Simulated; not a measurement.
**Single-point calculation of YHSe**

System: YHSe (P-6m2, 3 atoms in the cell).
Method: DFT, r2SCAN, PAW with the program's default frozen-core files, scalar-relativistic; levels and slopes about the band extrema at the converged density, no spin polarisation.

The structure derives from a Materials Project entry.

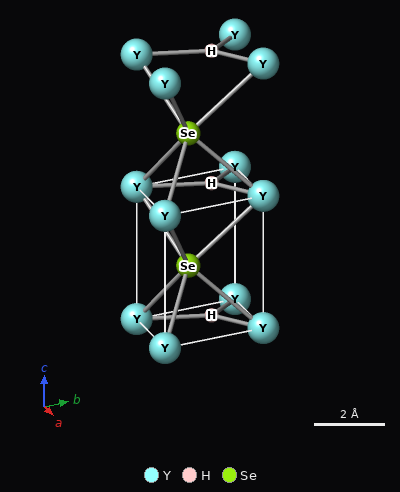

Fig. 1: The structure as given in the input (ball-and-stick view of the cell of the calculation, repeated 1 × 1 × 2, seen slightly off an axis).

Summary

| quantity | value |
| --- | --- |
| outcome | converged |
| space group (tolerance 0.01 Å) | P-6m2 (187) |
| electrons treated | 28 |
| free energy | −9358.8006 eV |
| Fermi energy | 10.125 eV |
| gap on the k-point mesh | 2.07 eV |
| hardware | 1 thread of Arm Neoverse V1, 112 GiB of memory available, shared host |
| wall time | 22 s |
| peak memory | 0.42 GiB |

The input
```yaml
crystal:
  lattice:
    - [3.83891410755, 0.0, 0.0]
    - [-1.91945705378, 3.32459714009, 0.0]
    - [0.0, 0.0, 3.91889486357]
  atoms:
    - { symbol: "Y", position: [0.0, 0.0, 0.0] }
    - { symbol: H, position: [0.333333333333, 0.666666666667, 0.0] }
    - { symbol: Se, position: [0.666666666667, 0.333333333333, 0.5] }
kpoints:
  mp_grid: { grid: [8, 8, 6] }
scf:
  occupations: { method: fixed }
hamiltonian:
  xc: r2scan
  pseudopotentials: { kind: paw }
output:
  eigenstates:
    kpoints:
      - [0.0, 0.0, 0.0]
      - [0.003054911, -0.001527455, 0.0]
      - [0.006109822, -0.003054911, 0.0]
      - [0.012219643, -0.006109822, 0.0]
      - [0.0, 0.00264563, 0.0]
      - [0.0, 0.005291261, 0.0]
      - [0.0, 0.010582521, 0.0]
      - [0.0, 0.0, 0.003118557]
      - [0.0, 0.0, 0.006237115]
      - [0.0, 0.0, 0.01247423]
      - [0.002160148, 0.000790669, 0.0]
      - [0.004320296, 0.001581338, 0.0]
      - [0.008640593, 0.003162676, 0.0]
      - [0.002160148, -0.001080074, 0.002205153]
      - [0.004320296, -0.002160148, 0.004410306]
      - [0.008640593, -0.004320296, 0.008820612]
      - [0.0, 0.001870743, 0.002205153]
      - [0.0, 0.003741486, 0.004410306]
      - [0.0, 0.007482973, 0.008820612]
      - [0.001763754, 0.000645579, 0.0018005]
      - [0.003527507, 0.001291157, 0.003601]
      - [0.007055014, 0.002582314, 0.007202]
      - [0.0, 0.0, -0.5]
      - [0.003054911, -0.001527455, -0.5]
      - [0.006109822, -0.003054911, -0.5]
      - [0.012219643, -0.006109822, -0.5]
      - [0.0, 0.00264563, -0.5]
      - [0.0, 0.005291261, -0.5]
      - [0.0, 0.010582521, -0.5]
      - [0.0, 0.0, -0.496881443]
      - [0.0, 0.0, -0.493762885]
      - [0.0, 0.0, -0.48752577]
      - [0.002160148, 0.000790669, -0.5]
      - [0.004320296, 0.001581338, -0.5]
      - [0.008640593, 0.003162676, -0.5]
      - [0.002160148, -0.001080074, -0.497794847]
      - [0.004320296, -0.002160148, -0.495589694]
      - [0.008640593, -0.004320296, -0.491179388]
      - [0.0, 0.001870743, -0.497794847]
      - [0.0, 0.003741486, -0.495589694]
      - [0.0, 0.007482973, -0.491179388]
      - [0.001763754, 0.000645579, -0.4981995]
      - [0.003527507, 0.001291157, -0.496399]
      - [0.007055014, 0.002582314, -0.492798]
      - [0.333333333, 0.333333333, 0.0]
      - [0.336388244, 0.331805878, 0.0]
      - [0.339443155, 0.330278423, 0.0]
      - [0.345552976, 0.327223512, 0.0]
      - [0.330278423, 0.334860789, 0.0]
      - [0.327223512, 0.336388244, 0.0]
      - [0.32111369, 0.339443155, 0.0]
      - [0.333333333, 0.335978964, 0.0]
      - [0.333333333, 0.338624594, 0.0]
      - [0.333333333, 0.343915855, 0.0]
      - [0.333333333, 0.330687703, 0.0]
      - [0.333333333, 0.328042073, 0.0]
      - [0.333333333, 0.322750812, 0.0]
      - [0.333333333, 0.333333333, 0.003118557]
      - [0.333333333, 0.333333333, 0.006237115]
      - [0.333333333, 0.333333333, 0.01247423]
      - [0.333333333, 0.333333333, -0.003118557]
      - [0.333333333, 0.333333333, -0.006237115]
      - [0.333333333, 0.333333333, -0.01247423]
      - [0.335493481, 0.334124002, 0.0]
      - [0.33765363, 0.334914672, 0.0]
      - [0.341973926, 0.33649601, 0.0]
      - [0.331173185, 0.332542664, 0.0]
      - [0.329013037, 0.331751995, 0.0]
      - [0.324692741, 0.330170657, 0.0]
      - [0.335493481, 0.332253259, 0.002205153]
      - [0.33765363, 0.331173185, 0.004410306]
      - [0.341973926, 0.329013037, 0.008820612]
      - [0.331173185, 0.334413407, -0.002205153]
      - [0.329013037, 0.335493481, -0.004410306]
      - [0.324692741, 0.33765363, -0.008820612]
      - [0.333333333, 0.335204076, 0.002205153]
      - [0.333333333, 0.33707482, 0.004410306]
      - [0.333333333, 0.340816306, 0.008820612]
      - [0.335097087, 0.333978912, 0.0018005]
      - [0.33686084, 0.334624491, 0.003601]
      - [0.340388348, 0.335915648, 0.007202]
      - [0.33156958, 0.332687755, -0.0018005]
      - [0.329805826, 0.332042176, -0.003601]
      - [0.326278319, 0.330751019, -0.007202]
      - [0.0, 0.0, -0.5]
      - [0.003054911, -0.001527455, -0.5]
      - [0.006109822, -0.003054911, -0.5]
      - [0.012219643, -0.006109822, -0.5]
      - [0.0, 0.00264563, -0.5]
      - [0.0, 0.005291261, -0.5]
      - [0.0, 0.010582521, -0.5]
      - [0.0, 0.0, -0.496881443]
      - [0.0, 0.0, -0.493762885]
      - [0.0, 0.0, -0.48752577]
      - [0.002160148, 0.000790669, -0.5]
      - [0.004320296, 0.001581338, -0.5]
      - [0.008640593, 0.003162676, -0.5]
      - [0.002160148, -0.001080074, -0.497794847]
      - [0.004320296, -0.002160148, -0.495589694]
      - [0.008640593, -0.004320296, -0.491179388]
      - [0.0, 0.001870743, -0.497794847]
      - [0.0, 0.003741486, -0.495589694]
      - [0.0, 0.007482973, -0.491179388]
      - [0.001763754, 0.000645579, -0.4981995]
      - [0.003527507, 0.001291157, -0.496399]
      - [0.007055014, 0.002582314, -0.492798]
    de_dk: true
    e_range: [-3, 5.07071909517]
checkpoint:
  read: ck
```

Command:
```bash
dft run input.yaml --threads 1 --pin off --max-ram 3072MiB --backend cpu --events-out ev --progress --plain --runs-dir out
```

What the program printed
```
Engine: dft, aarch64-unknown-linux-gnu
Pseudopotentials: kind: paw
Pseudopotential: Y, paw, valence charge 11, recommended cutoff 500 eV (meta_gga), Y.paw
Pseudopotential: H, paw, valence charge 1, recommended cutoff 500 eV (meta_gga), H.paw
Pseudopotential: Se, paw, valence charge 16, recommended cutoff 500 eV (meta_gga), Se.paw
Functional definition: r2SCAN
  parameter k0 = 0.174
  parameter k1 = 0.065
  parameter a1 = 4.9479
  exchange = r2scan_x(k0 = k0, k1 = k1, a1 = a1)
  correlation = r2scan_c
Crystal: 3 atoms, lattice volume = 50.016 Å³
Basis set: ecut = 500 eV, 1233 PW (Γ), exchange–correlation on 120×120×120 points (64 copies of the dense FFT grid, shifted against one another)
Bands: 18, of which v1, the nominal top of the filled ones, is band 14 counted from 1 (13 counted from 0)
Symmetry: 12 space group operations
Space group: P-6m2 (ITA 187), of the structure as read, at distance tolerance 3.7e-5 Å
k-points: 40 of 384 (time reversal used)
Non-local potential: Y, projectors of the file, l = 0: 3, l = 1: 2, l = 2: 2, l = 3: 1
Non-local potential: H, projectors of the file, l = 0: 2, l = 1: 1
Non-local potential: Se, projectors of the file, l = 0: 2, l = 1: 2, l = 2: 3, l = 3: 1
PAW form: soft (Blöchl's): semilocal exchange-correlation on the pseudo side does not see the compensation charge
PAW frozen core: Y, regenerated for the run's functional (the file was generated under x = pbe(κ = 0.804, μ = 0.2195149727645171), c = pbe(β = 0.06672455060314922))
PAW frozen core: Se, regenerated for the run's functional (the file was generated under x = pbe(κ = 0.804, μ = 0.2195149727645171), c = pbe(β = 0.06672455060314922))
PAW one-centre angular grid: Y, 590 points (default); XC on 160 Gauss nodes
PAW one-centre angular grid: H, 302 points (default); XC on 160 Gauss nodes
PAW one-centre angular grid: Se, 590 points (default); XC on 160 Gauss nodes
Initial density: read from a saved state, or passed on in memory by an earlier SCF of this step, an earlier step, the calling program or the single point that the run made first
Stability of the state it starts from, as read at its close in the unpolarized treatment: not read negative (Ritz values of 1 − χ₀K, real part plus size of imaginary part, from 0.93 to 1.0, by its mixing steps under the symmetry group of the SCF that read it)
Initial wavefunctions: pseudopotential atomic-orbital guess
Functional: x = r2scan, c = r2scan; τ floored in thin density (d = 2e-4 eV/Å³)
iter 1 solved again at ethr=3.94e-8 eV; its pass at ethr=3.10e-3 eV (dr2=1.10e-5 eV) is discarded
SCF iter   1: F=—  HF=-9358.800559 eV  |F-HF|=—  |Δ(HF+E_count)|=         —  Δρ=3.45e-7  dr2=5.19e-11  dr2_τ=3.09e-12  ethr=3.94e-8  ⟨swp⟩=3.0  Hψ=4865  notcnv=0  defer=78
eigensolver tolerance schedule: the retry pair's looser diagonalisation over-reported the residual by 212676.20 of it (diagonalisation noise at an unbounded share of the residual, at the tolerance the schedule requests for it); recorded, not acted on — ethr = c·dr2/N_el stays at c = 1.0e-1
preconditioner: auto → none  [insulator: Δε(μ)=2.071 eV  Ē_g=9.262 eV  n_scr=8 (ndim 8)  ℏωp=16.6 eV  f_vac=0.000  ε∞_Penn≈4.2]
SCF iter   2: F=—  HF=-9358.800559 eV  |F-HF|=—  |Δ(HF+E_count)|=   3.72e-7  Δρ=2.26e-7  dr2=2.15e-11  dr2_τ=3.23e-12  ethr=1.00e-12  ⟨swp⟩=3.4  Hψ=1447  notcnv=0  defer=25
SCF iter   3: F=-9358.800559 eV  HF=-9358.800559 eV  |F-HF|=1.82e-12  |Δ(HF+E_count)|=  3.64e-12  Δρ=1.29e-7  dr2=5.37e-12  dr2_τ=3.17e-13  ethr=1.00e-12  ⟨swp⟩=4.7  Hψ=2283  notcnv=0
SCF 1 converged in 3 iterations: F = -9358.800559 eV  dr2 = 5.37e-12
  greatest PAW one-centre occupation: 1.000 electrons in one spin orbital (limit 2), on the Se atom at site 2 (counted from 0), in its partial waves of l = 2
NSCF: frozen V_eff on 106 k-points
SCF converged after 3 iterations
Free energy (F): -9358.800559 eV
Harris-Foulkes:  -9358.800559 eV  (|F-HF|=1.82e-12)
Internal energy: -9358.800559 eV  (E = F + TS)
E sigma→0 (E₀):  -9358.800559 eV
Fermi energy:    10.124519 eV
--- Per-component energies (eV) ---
  E_band       = -463.178006
  E_kinetic    = 440.026859
  E_local      = -2895.779411  (includes V_loc(G=0)·N_el)
  E_nonlocal   = -545.596245
  E_hartree    = 1353.418000
  E_xc         = -278.525440
  E_vxc        = -344.066544  (∫ρ·V_xc dr)
  E_paw        = -4766.497282  (= ΣΔE_a)
  E_vpaw       = 157.864949  (= ΣTr[D̂ρ^β])
  E_aug_tail   = -0.000647  (compensation charges beyond the density's cutoff)
  E_vtau       = 17.537001  (kinetic-family band-sum trace: ∫τ·v_τ [+ j·A + Jᵃ·Aᵃ] dr)
  E_ewald      = -2663.927668
  E_core_change = -1.918724  (= ΣΔE_core)
  E_smearing   = -0.000000  (= −TS)
  E_closure    = 0.000000  (closes the sum)
  Σ components = -9358.800559   (vs F -9358.800559, Δ=0.00e0)
--- Band table (eV; the first three rows and the last of 40) ---
  k-point 0: bands = ["-37.4129", "-37.4103", "-37.4103", "-37.3859", "-37.3859", "-33.3423", "-12.6632", "-12.5526", "-12.5526", "-3.3642", "6.6054", "8.5068", "8.7262", "8.7262", "12.1952", "14.4656", "14.4656", "14.6993"]
  k-point 1: bands = ["-37.4128", "-37.4103", "-37.4103", "-37.3859", "-37.3859", "-33.3402", "-12.7167", "-12.5487", "-12.5487", "-3.1751", "5.6848", "8.8176", "8.8176", "9.1478", "12.6665", "13.3807", "13.3807", "15.3734"]
  k-point 2: bands = ["-37.4125", "-37.4104", "-37.4104", "-37.3859", "-37.3859", "-33.3361", "-12.8208", "-12.5409", "-12.5409", "-2.7594", "4.4196", "9.0032", "9.0032", "9.8582", "12.6488", "12.6488", "14.0306", "14.8902"]
  k-point 39: bands = ["-37.4120", "-37.4110", "-37.4106", "-37.3856", "-37.3854", "-33.3095", "-12.7716", "-12.7622", "-12.6886", "-2.3598", "6.3463", "6.5689", "7.0112", "7.7220", "15.0466", "15.0666", "15.9101", "16.2263"]
```

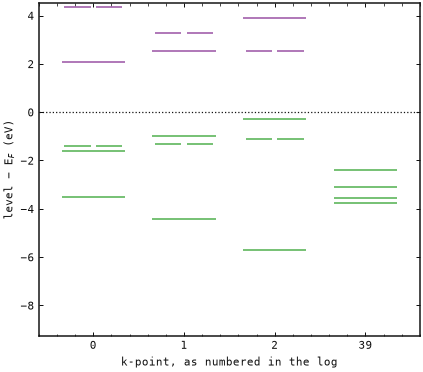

Fig. 2: Kohn–Sham levels near the Fermi level (dotted) at the few k-points that the log prints; levels within 0.02 eV of each other stand side by side. Among these points the highest filled and lowest empty levels are 2.34 eV apart; the gap on the full mesh, 2.07 eV, has an edge at a point that isn't printed.
